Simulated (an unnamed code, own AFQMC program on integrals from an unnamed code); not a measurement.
# BSiH3 (singlet): AFQMC on the coupled-cluster ladder at scale of all distances = 1.000, cc-pVDZ

Aim: compute BSiH3 (singlet) with auxiliary-field quantum Monte Carlo on the same integrals as coupled cluster, and set the energies side by side.

The runs use the unnamed code, Gaussian basis, and an in-house AFQMC program on its integrals; all values are calculated; cc-pVDZ, frozen cores.

Plan: PBE (unrestricted); r2SCAN (unrestricted); PBE0 (unrestricted); B3LYP (unrestricted); wB97M-V (unrestricted); B2PLYP (unrestricted); CCSD(T) on RHF; CCSDT(Q) on RHF; Phaseless AFQMC, CISD trial on RHF; Free-projection AFQMC, CISD trial on RHF; UHF; CCSD(T) on UHF; CCSDT(Q) on UHF; Phaseless AFQMC, CISD trial on UHF; Phaseless AFQMC, single-determinant trial on UHF; Free-projection AFQMC, CISD trial on UHF.

2 further runs of the same task are left out: 2 that didn't finish.

## 1. What is computed

The geometry derives from a PBE0/def2-TZVP stationary point (not a proven minimum). All distances are scaled together.

5 atoms, charge 0, spin multiplicity 1.

Atoms are counted from 1 here; the program's logs count them from 0.

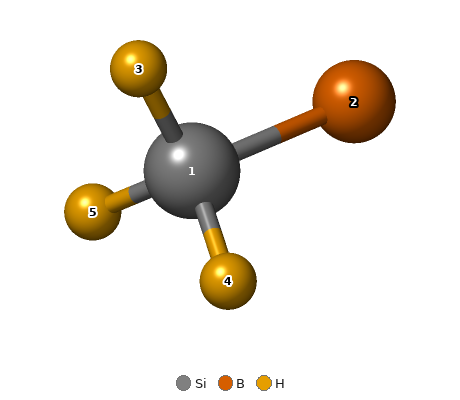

The structure; silicon grey, boron orange, hydrogen amber; atoms are numbered from 1 in the order of the file.

As a file:

```
Si   -0.51219   -0.00443    0.00043
B     1.61631    0.01397   -0.00136
H    -1.03364    1.39291    0.00293
H    -1.01442   -0.71148    1.21382
H    -1.01650   -0.70793   -1.21416
```

## 2. PBE (unrestricted)

in.yaml

```yaml
crystal:
  periodic: [false, false, false]
  atoms:
    - {symbol: Si, position_ang: [-0.512185, -0.004428, 0.000432]}
    - {symbol: B, position_ang: [1.616305, 0.013972, -0.001364]}
    - {symbol: H, position_ang: [-1.033635, 1.392915, 0.002926]}
    - {symbol: H, position_ang: [-1.014422, -0.711482, 1.213822]}
    - {symbol: H, position_ang: [-1.016501, -0.707925, -1.214162]}
basis:
  gaussian: {orbitals: cc-pVDZ}
magnetization: {spin_polarized: true, initial_magnetization: 0}
hamiltonian: {xc: {name: PBE}}
output: {orbitals: {seedname: orbitals}}
```

Command:

```sh
> dft run in.yaml --threads 1 --pin off --events-out ev --progress --plain --max-ram 1382MiB
```

Output:

```text
Functional definition: PBE
  name "PBE"
  cite "Perdew, Burke & Ernzerhof, Phys. Rev. Lett. 77, 3865 (1996) doi:10.1103/PhysRevLett.77.3865"
  parent pbe
  parameter kappa = 0.804
  parameter beta = 0.06672455060314922
  exchange = pbe_x(kappa = kappa, mu = beta*pi^2/3)
  correlation = pbe_c(beta = beta)
566 factors; their error is unknown
mean field evaluation 1: about -8591.6977 eV, gradient 8.3e0 eV
mean field evaluation 2: about -8592.0496 eV, gradient 5.9e0 eV
mean field evaluation 4: about -8592.3985 eV, gradient 1.5e-1 eV
mean field evaluation 8: about -8592.3791 eV, gradient 6.7e-2 eV
mean field evaluation 16: about -8592.4148 eV, gradient 4.0e-1 eV
mean field evaluation 32: about -8592.4332 eV, gradient 2.0e-5 eV
mean field evaluation 64: about -8591.2972 eV, gradient 4.3e0 eV
mean field evaluation 96: about -8592.4332 eV, gradient 3.6e-3 eV
mean field evaluation 128: about -8592.2945 eV, gradient 1.6e0 eV
mean field -8592.43323470 eV, -315.7660972146 hartree, gradient 7.2e-6 eV, S^2 0.355317; 14 other end points of the search recorded, 0 dependent functions left out
reference -8592.43326773 eV, -315.7660984287 hartree; 11, 11 occupied and 36, 36 virtual orbitals, 566 factors
Total energy: -8592.43326773 eV, -315.7660984287 hartree
```

It took 7.5 s on 1 thread of Intel Xeon 6975P-C (Granite Rapids), shared host.

From the report: ⟨S²⟩ of the determinant 0.355 (pure singlet: 0.00).

## 3. r2SCAN (unrestricted)

Changes to in.yaml since step 2:

```diff
@@ -11,3 +11,2 @@
 magnetization: {spin_polarized: true, initial_magnetization: 0}
-hamiltonian: {xc: {name: PBE}}
-output: {orbitals: {seedname: orbitals}}
+hamiltonian: {xc: {name: r2SCAN}}
```

Launched as before.

Output, shortened:

```text
Functional definition: r2SCAN
  name "r2SCAN"
  cite "Furness, Kaplan, Ning, Perdew & Sun, J. Phys. Chem. Lett. 11, 8208 (2020) doi:10.1021/acs.jpclett.0c02405"
  cite "Furness, Kaplan, Ning, Perdew & Sun, J. Phys. Chem. Lett. 11, 9248 (2020) doi:10.1021/acs.jpclett.0c03077"
  parent r2scan
[...]
566 factors; their error is unknown
[...]
mean field -8596.62857934 eV, -315.9202732865 hartree, gradient 9.3e-7 eV, S^2 0.546761; 9 other end points of the search recorded, 0 dependent functions left out
reference -8596.62859010 eV, -315.9202736821 hartree; 11, 11 occupied and 36, 36 virtual orbitals, 566 factors
Total energy: -8596.62859010 eV, -315.9202736821 hartree
```

Run time: 23 s. Hardware: 1 thread of Intel Xeon 6975P-C (Granite Rapids), shared host.

From the report: ⟨S²⟩ of the determinant 0.547 (pure singlet: 0.00). The determinant is far from a pure spin state, so its energy mixes those of several spin states (harmless only where they are near-degenerate, as at dissociation).

## 4. PBE0 (unrestricted)

Changes to in.yaml since step 3:

```diff
@@ -11,2 +11,3 @@
 magnetization: {spin_polarized: true, initial_magnetization: 0}
-hamiltonian: {xc: {name: r2SCAN}}
+hamiltonian: {xc: {name: PBE0}}
+output: {orbitals: {seedname: orbitals}}
```

The command is unchanged.

Output, shortened:

```text
Functional definition: PBE0
  name "PBE0"
  cite "Adamo & Barone, J. Chem. Phys. 110, 6158 (1999) doi:10.1063/1.478522"
  cite "Perdew, Burke & Ernzerhof, Phys. Rev. Lett. 77, 3865 (1996) doi:10.1103/PhysRevLett.77.3865"
  parent pbe
[...]
444 factors; integrals over basis functions are off by at most 9.9e-4 eV
[...]
mean field -8593.52869831 eV, -315.8063547598 hartree, gradient 7.4e-8 eV, S^2 0.415051; 7 other end points of the search recorded, 0 dependent functions left out
reference -8593.52872302 eV, -315.8063556681 hartree; 11, 11 occupied and 36, 36 virtual orbitals, 444 factors
Total energy: -8593.52872302 eV, -315.8063556681 hartree
```

It took 12 s on 1 thread of Intel Xeon 6975P-C (Granite Rapids), shared host.

From the report: ⟨S²⟩ of the determinant 0.415 (pure singlet: 0.00).

## 5. B3LYP (unrestricted)

Changes to in.yaml since step 4:

```diff
@@ -11,3 +11,2 @@
 magnetization: {spin_polarized: true, initial_magnetization: 0}
-hamiltonian: {xc: {name: PBE0}}
-output: {orbitals: {seedname: orbitals}}
+hamiltonian: {xc: {name: B3LYP}}
```

Launched as before.

Output, shortened:

```text
Functional definition: B3LYP
  name "B3LYP"
  cite "Stephens, Devlin, Chabalowski & Frisch, J. Phys. Chem. 98, 11623 (1994) doi:10.1021/j100096a001"
  cite "Becke, Phys. Rev. A 38, 3098 (1988) doi:10.1103/PhysRevA.38.3098"
  cite "Lee, Yang & Parr, Phys. Rev. B 37, 785 (1988) doi:10.1103/PhysRevB.37.785"
  cite "Vosko, Wilk & Nusair, Can. J. Phys. 58, 1200 (1980) doi:10.1139/p80-159"
[...]
444 factors; integrals over basis functions are off by at most 9.9e-4 eV
[...]
mean field -8598.73880440 eV, -315.9978226273 hartree, gradient 3.5e-7 eV, S^2 0.289975; 6 other end points of the search recorded, 0 dependent functions left out
reference -8598.73902862 eV, -315.9978308670 hartree; 11, 11 occupied and 36, 36 virtual orbitals, 444 factors
Total energy: -8598.73902862 eV, -315.9978308670 hartree
```

It took 16 s on 1 thread of Intel Xeon 6975P-C (Granite Rapids), shared host.

From the report: ⟨S²⟩ of the determinant 0.290 (pure singlet: 0.00).

## 6. wB97M-V (unrestricted)

Changes to in.yaml since step 5:

```diff
@@ -11,2 +11,3 @@
 magnetization: {spin_polarized: true, initial_magnetization: 0}
-hamiltonian: {xc: {name: B3LYP}}
+hamiltonian: {xc: {name: wB97M-V}}
+output: {orbitals: {seedname: orbitals}}
```

Launched as before.

Output, shortened:

```text
Functional definition: wB97M-V
  name "wB97M-V"
  cite "Mardirossian & Head-Gordon, J. Chem. Phys. 144, 214110 (2016) doi:10.1063/1.4952647"
  cite "Becke, J. Chem. Phys. 107, 8554 (1997) doi:10.1063/1.475007"
  cite "Vydrov & Van Voorhis, J. Chem. Phys. 133, 244103 (2010) doi:10.1063/1.3521275"
  # Of w^i u^j: cxij and so on, Table III.
[...]
  gx(w, u) = 1 - cx + cx01*u + cx10*w
  gss(w, u) = css00 + css04*u^4 + css10*w + css20*w^2 + css43*w^4*u^3
  gos(w, u) = cos00 + cos10*w + (cos20 + cos21*u)*w^2 + (cos60 + cos61*u)*w^6
[...]
      + integral(e_c_pw_mod_opposite_spin*gos(b97_w_opposite, b97_u_opposite)) + vv10(b, c)
444 factors; integrals over basis functions are off by at most 9.9e-4 eV
169 factors; integrals over basis functions are off by at most 1.0e-5 eV
[...]
mean field -8596.75725028 eV, -315.9250018563 hartree, gradient 2.5e-5 eV, S^2 0.000000; 1 other end points of the search recorded, 0 dependent functions left out
reference -8596.75728749 eV, -315.9250032238 hartree; 11, 11 occupied and 36, 36 virtual orbitals, 444 factors
Total energy: -8596.75728749 eV, -315.9250032238 hartree
```

It took 3.1 s on 1 thread of Intel Xeon 6975P-C (Granite Rapids), shared host.

From the report: ⟨S²⟩ of the determinant 0.000 (pure singlet: 0.00).

## 7. B2PLYP (unrestricted)

Changes to in.yaml since step 6:

```diff
@@ -11,3 +11,3 @@
 magnetization: {spin_polarized: true, initial_magnetization: 0}
-hamiltonian: {xc: {name: wB97M-V}}
-output: {orbitals: {seedname: orbitals}}
+hamiltonian: {xc: {name: B2PLYP}}
+correlation: {electrons: outside_noble_gas}
```

The command is unchanged.

Output, shortened:

```text
Functional definition: B2PLYP
  name "B2PLYP"
  cite "Grimme, J. Chem. Phys. 124, 034108 (2006) doi:10.1063/1.2148954"
  cite "Becke, Phys. Rev. A 38, 3098 (1988) doi:10.1103/PhysRevA.38.3098"
  cite "Lee, Yang & Parr, Phys. Rev. B 37, 785 (1988) doi:10.1103/PhysRevB.37.785"
[...]
444 factors; integrals over basis functions are off by at most 9.9e-4 eV
[...]
mean field -8592.13195817 eV, -315.7550255066 hartree, gradient 2.8e-10 eV, S^2 0.449595; 7 other end points of the search recorded, 0 dependent functions left out
6 core orbitals not correlated: weight in the atoms' cores, before any rotation towards them, 1.000 or more for the frozen orbitals, at most 0.000 for the correlated occupied ones
reference -8592.13209992 eV, -315.7550307157 hartree; 5, 5 occupied and 36, 36 virtual orbitals, 444 factors
second order -5.11600803 eV of doubles, -0.00000000 eV of singles
Total energy: -8593.51342209 eV, -315.8057933690 hartree
```

Wall time 44 s (1 thread of Intel Xeon 6975P-C (Granite Rapids), shared host).

From the report: ⟨S²⟩ of the determinant 0.450 (pure singlet: 0.00).

## 8. CCSD(T) on RHF

Changes to in.yaml since step 7:

```diff
@@ -10,4 +10,3 @@
   gaussian: {orbitals: cc-pVDZ}
-magnetization: {spin_polarized: true, initial_magnetization: 0}
-hamiltonian: {xc: {name: B2PLYP}}
-correlation: {electrons: outside_noble_gas}
+magnetization: {spin_polarized: false}
+correlation: {method: ccsd_t, electrons: outside_noble_gas, hamiltonian_folder: ham}
```

Same command.

Output, shortened:

```text
Functional definition: HF
  name "HF"
  cite "Fock, Z. Phys. 61, 126 (1930) doi:10.1007/BF01340294"
  parent pbe
[...]
444 factors; integrals over basis functions are off by at most 9.9e-4 eV
[...]
mean field -8577.26343642 eV, -315.2086174106 hartree, gradient 2.2e-6 eV, S^2 0.000000; 0 other end points of the search recorded, 0 dependent functions left out; unrestricted orbitals would lower it
6 core orbitals not correlated: weight in the atoms' cores, before any rotation towards them, 1.000 or more for the frozen orbitals, at most 0.000 for the correlated occupied ones
reference -8577.26343642 eV, -315.2086174106 hartree; 5, 5 occupied and 36, 36 virtual orbitals, 444 factors
second order -4.28765437 eV of doubles, -0.00000000 eV of singles
cycle   1  -5.18160596 eV  change   -8.9e-1 eV  update   8.6e-2
[...]
cycle  11  -5.64417528 eV  change   -1.9e-6 eV  update   5.7e-6
perturbative correction -0.14379686 eV, -0.0052844370 hartree
Total energy: -8583.05140856 eV, -315.4213214635 hartree
```

It took 0.36 s on 1 thread of Intel Xeon 6975P-C (Granite Rapids), shared host.

From the report: correlation -5.7880 eV; T1 0.017; largest double amplitude 0.10.

This run also writes the integrals to the folder ham.

## 9. CCSDT(Q) on RHF

Changes to in.yaml since step 8:

```diff
@@ -11,2 +11,2 @@
 magnetization: {spin_polarized: false}
-correlation: {method: ccsd_t, electrons: outside_noble_gas, hamiltonian_folder: ham}
+correlation: {method: ccsdt_q, electrons: outside_noble_gas}
```

Launched as before.

Output, shortened:

```text
Functional definition: HF
  name "HF"
  cite "Fock, Z. Phys. 61, 126 (1930) doi:10.1007/BF01340294"
  parent pbe
[...]
901 factors; integrals over basis functions are off by at most 1.9e-7 eV
[...]
mean field -8577.26346319 eV, -315.2086183944 hartree, gradient 2.2e-6 eV, S^2 0.000000; 0 other end points of the search recorded, 0 dependent functions left out; unrestricted orbitals would lower it
6 core orbitals not correlated: weight in the atoms' cores, before any rotation towards them, 1.000 or more for the frozen orbitals, at most 0.000 for the correlated occupied ones
reference -8577.26346319 eV, -315.2086183944 hartree; 5, 5 occupied and 36, 36 virtual orbitals, 901 factors
second order -4.28768768 eV of doubles, -0.00000000 eV of singles
cycle   1  -5.18159051 eV  change   -8.9e-1 eV  update   9.2e-2
[...]
cycle  17  -5.82118105 eV  change    8.5e-7 eV  update   2.8e-7
perturbative correction -0.00760754 eV, -0.0002795718 hartree
Total energy: -8583.09225178 eV, -315.4228224240 hartree
```

It took 3.9 s on 1 thread of Intel Xeon 6975P-C (Granite Rapids), shared host.

From the report: correlation -5.8288 eV; T1 0.018; largest double amplitude 0.11.

## 10. Phaseless AFQMC, CISD trial on RHF

It reads the integrals that the CCSD(T) run on this determinant wrote.

Command:

```sh
> afqmc ham --method phaseless --trial cisd --walkers 60 --populations 1 --least-time 40 --time-step 0.005 --steps-per-block 50 --equilibration-blocks 28 --max-blocks 300 --target-error 0.00038 --factor-cut 1e-05 --seed 4870 --release-times 0.24,0.51,0.99,1.62,2.4 --release-step 0.03 --release-every 4 --taylor-order 6
```

Output:

```text
orbitals 41  electrons 5 5  factors 307 of 444
reference energy -315.20861741 Eh
CCSD correlation -0.20741923 Eh in 12 cycles, weight of the determinant in the CISD state 0.8494
energy of the start -315.416037 Eh
 block  time / (1/Eh)  mean weight  energy / Eh
     1     0.250  0.9989  -315.412508
     2     0.500  1.0002  -315.412751
     3     0.750  0.9994  -315.414833
     4     1.000  1.0014  -315.418889
     5     1.250  1.0002  -315.416581
     6     1.500  0.9993  -315.416747
     7     1.750  0.9978  -315.417288
     8     2.000  0.9971  -315.418189
     9     2.250  1.0003  -315.418682
    10     2.500  1.0004  -315.417789
    13     3.250  0.9986  -315.421219
    17     4.250  0.9997  -315.423696
    21     5.250  1.0006  -315.419690
    25     6.250  1.0018  -315.421251
    29     7.250  1.0020  -315.424050
    33     8.250  1.0009  -315.418106
    37     9.250  1.0015  -315.414982
    41    10.250  1.0000  -315.417955
    45    11.250  1.0007  -315.420154
    49    12.250  0.9997  -315.418497
    53    13.250  0.9991  -315.419081
    57    14.250  1.0004  -315.424546
    61    15.250  1.0019  -315.422057
    65    16.250  1.0013  -315.419867
    69    17.250  1.0019  -315.421212
    73    18.250  1.0006  -315.415159
    77    19.250  1.0001  -315.423550
    81    20.250  0.9998  -315.422505
    85    21.250  1.0006  -315.417958
    89    22.250  1.0007  -315.415733
    93    23.250  0.9999  -315.418087
    97    24.250  1.0003  -315.418714
   101    25.250  1.0010  -315.422206
   105    26.250  1.0009  -315.419438
   109    27.250  0.9995  -315.420358
   113    28.250  0.9997  -315.426165
   117    29.250  1.0009  -315.421139
   121    30.250  1.0030  -315.425003
   125    31.250  0.9963  -315.420231
   129    32.250  1.0021  -315.424676
   133    33.250  1.0039  -315.422563
   137    34.250  1.0006  -315.420945
   141    35.250  0.9991  -315.415458
   145    36.250  0.9994  -315.421182
   149    37.250  1.0021  -315.418361
   153    38.250  0.9993  -315.422377
   157    39.250  0.9990  -315.419533
   161    40.250  0.9993  -315.416759
   165    41.250  0.9982  -315.421390
   169    42.250  1.0001  -315.420477
   173    43.250  0.9992  -315.418368
   177    44.250  1.0015  -315.421836
   181    45.250  1.0017  -315.422009
   185    46.250  0.9974  -315.420183
blocks merged  error / Eh  count
     1  0.000241  160
     2  0.000253  80
     4  0.000262  40
     8  0.000266  20
    16  0.000320  10
released: time / (1/Eh)  energy / Eh  error  mean overlap
  0.24  -315.421491  0.000461  0.9844
  0.51  -315.422379  0.000454  0.9813
  0.99  -315.422191  0.000384  0.9791
  1.62  -315.422687  0.000662  1.0025
  2.40  -315.423330  0.000954  0.9590
energy -315.420517 +/- 0.000266 Eh
```

Energy -8583.0295 ± 0.0072 eV. Caveats: constraint bias not in the error.

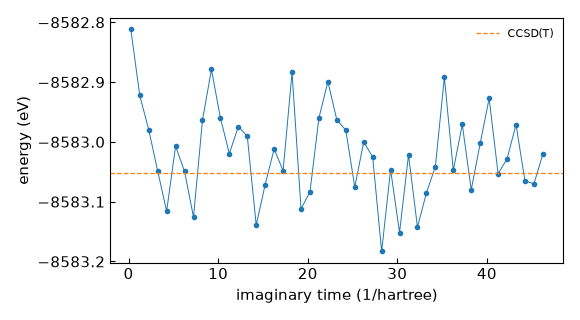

Block energies along the walk.

## 11. Free-projection AFQMC, CISD trial on RHF

It reads the integrals that the CCSD(T) run on this determinant wrote.

Command:

```sh
> afqmc ham --method free --trial cisd --walkers 60 --time-step 0.03 --max-blocks 80 --target-error 0.00038 --factor-cut 1e-05 --seed 9066 --times 0,0.21,0.42,0.81,1.2,1.8,2.4,3 --taylor-order 8
```

Output:

```text
orbitals 41  electrons 5 5  factors 307 of 444
reference energy -315.20861741 Eh
CCSD correlation -0.20741923 Eh in 12 cycles, weight of the determinant in the CISD state 0.8494
repeat  energy at the last time / Eh  error
    10  -315.424187  0.000701
    20  -315.424248  0.000980
    30  -315.423716  0.000770
    40  -315.423557  0.000691
    50  -315.423727  0.000588
    60  -315.423373  0.000513
    70  -315.423549  0.000457
    80  -315.423519  0.000416
time / (1/Eh)  energy / Eh  error  mean overlap
  0.00  -315.415708  0.000214  1.1766
  0.21  -315.417906  0.000241  1.1852
  0.42  -315.419428  0.000205  1.1853
  0.81  -315.420545  0.000233  1.2046
  1.20  -315.421613  0.000267  1.2101
  1.80  -315.422211  0.000311  1.2259
  2.40  -315.422876  0.000380  1.2282
  3.00  -315.423519  0.000416  1.1872
energy -315.423519 +/- 0.000416 Eh
```

Energy -8583.1112 ± 0.0113 eV. The run doesn't count as converged. Caveats: remainder of the start not in the error; start not forgotten.

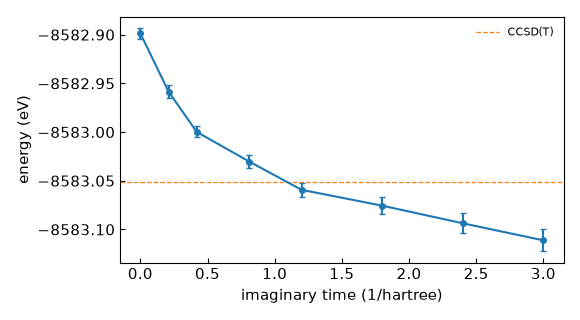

Energy against projection time, with error bars.

## 12. UHF

Changes to in.yaml since step 9:

```diff
@@ -10,3 +10,4 @@
   gaussian: {orbitals: cc-pVDZ}
-magnetization: {spin_polarized: false}
-correlation: {method: ccsdt_q, electrons: outside_noble_gas}
+magnetization: {spin_polarized: true, initial_magnetization: 0}
+hamiltonian: {xc: hf}
+output: {orbitals: {seedname: orbitals}}
```

Command:

```sh
> dft run in.yaml --threads 1 --pin off --events-out ev --progress --plain --max-ram 1382MiB
```

Output:

```text
Functional definition: HF
  name "HF"
  cite "Fock, Z. Phys. 61, 126 (1930) doi:10.1007/BF01340294"
  parent pbe
  exchange = exact_x
  correlation = 0
444 factors; integrals over basis functions are off by at most 9.9e-4 eV
mean field evaluation 1: about -8576.1023 eV, gradient 8.2e0 eV
mean field evaluation 2: about -8576.1262 eV, gradient 8.3e0 eV
mean field evaluation 4: about -8577.2419 eV, gradient 9.0e-1 eV
mean field evaluation 8: about -8577.2634 eV, gradient 2.1e-3 eV
mean field evaluation 16: about -8577.5667 eV, gradient 2.0e-1 eV
mean field evaluation 32: about -8577.4897 eV, gradient 1.4e0 eV
mean field evaluation 64: about -8577.5723 eV, gradient 9.9e-6 eV
mean field evaluation 96: about -8577.5723 eV, gradient 1.3e-3 eV
mean field evaluation 128: about -8577.1288 eV, gradient 3.4e0 eV
mean field -8577.57231212 eV, -315.2199683832 hartree, gradient 2.0e-7 eV, S^2 0.639612; 3 other end points of the search recorded, 0 dependent functions left out
reference -8577.57231212 eV, -315.2199683832 hartree; 11, 11 occupied and 36, 36 virtual orbitals, 444 factors
Total energy: -8577.57231212 eV, -315.2199683832 hartree
```

Wall time 1.2 s (1 thread of Intel Xeon 6975P-C (Granite Rapids), shared host).

From the report: ⟨S²⟩ of the determinant 0.640 (pure singlet: 0.00). The determinant is far from a pure spin state, so its energy mixes those of several spin states (harmless only where they are near-degenerate, as at dissociation).

## 13. CCSD(T) on UHF

Changes to in.yaml since step 12:

```diff
@@ -11,3 +11,2 @@
 magnetization: {spin_polarized: true, initial_magnetization: 0}
-hamiltonian: {xc: hf}
-output: {orbitals: {seedname: orbitals}}
+correlation: {method: ccsd_t, electrons: outside_noble_gas, hamiltonian_folder: ham}
```

Launched as before.

Output, shortened:

```text
Functional definition: HF
  name "HF"
  cite "Fock, Z. Phys. 61, 126 (1930) doi:10.1007/BF01340294"
  parent pbe
[...]
444 factors; integrals over basis functions are off by at most 9.9e-4 eV
[...]
mean field -8577.57231212 eV, -315.2199683832 hartree, gradient 1.8e-10 eV, S^2 0.639612; 10 other end points of the search recorded, 0 dependent functions left out
determinant -8577.57231212 eV, -315.2199683832 hartree, with singles and doubles -8582.77653380 eV, -315.4112200023 hartree
determinant -8576.68497617 eV, -315.1873593883 hartree, with singles and doubles -8581.81445306 eV, -315.3758641874 hartree
determinant -8576.68493940 eV, -315.1873580370 hartree, with singles and doubles -8581.81436264 eV, -315.3758608644 hartree
determinant -8574.27371597 eV, -315.0987472103 hartree, with singles and doubles -8579.59789129 eV, -315.2944070444 hartree
determinant -8577.26343642 eV, -315.2086174106 hartree, with singles and doubles -8582.90706285 eV, -315.4160168563 hartree
6 core orbitals not correlated: weight in the atoms' cores, before any rotation towards them, 1.000 or more for the frozen orbitals, at most 0.000 for the correlated occupied ones
reference -8577.57231212 eV, -315.2199683832 hartree; 5, 5 occupied and 36, 36 virtual orbitals, 444 factors
second order -3.90872593 eV of doubles, -0.00000000 eV of singles
cycle   1  -5.20945132 eV  change   -5.2e-3 eV  update   1.4e-2
[...]
cycle  13  -5.32416335 eV  change    9.1e-6 eV  update   7.1e-6
perturbative correction -0.14759635 eV, -0.0054240656 hartree
Total energy: -8583.04407182 eV, -315.4210518433 hartree
```

Run time: 4 s. Hardware: 1 thread of Intel Xeon 6975P-C (Granite Rapids), shared host.

From the report: ⟨S²⟩ of the determinant 0.640 (pure singlet: 0.00); correlation -5.4718 eV; T1 0.114; largest double amplitude 0.11. The determinant is far from a pure spin state, so its energy mixes those of several spin states (harmless only where they are near-degenerate, as at dissociation).

This run also writes the integrals to the folder ham.

(Continued in part 2 of 2.)
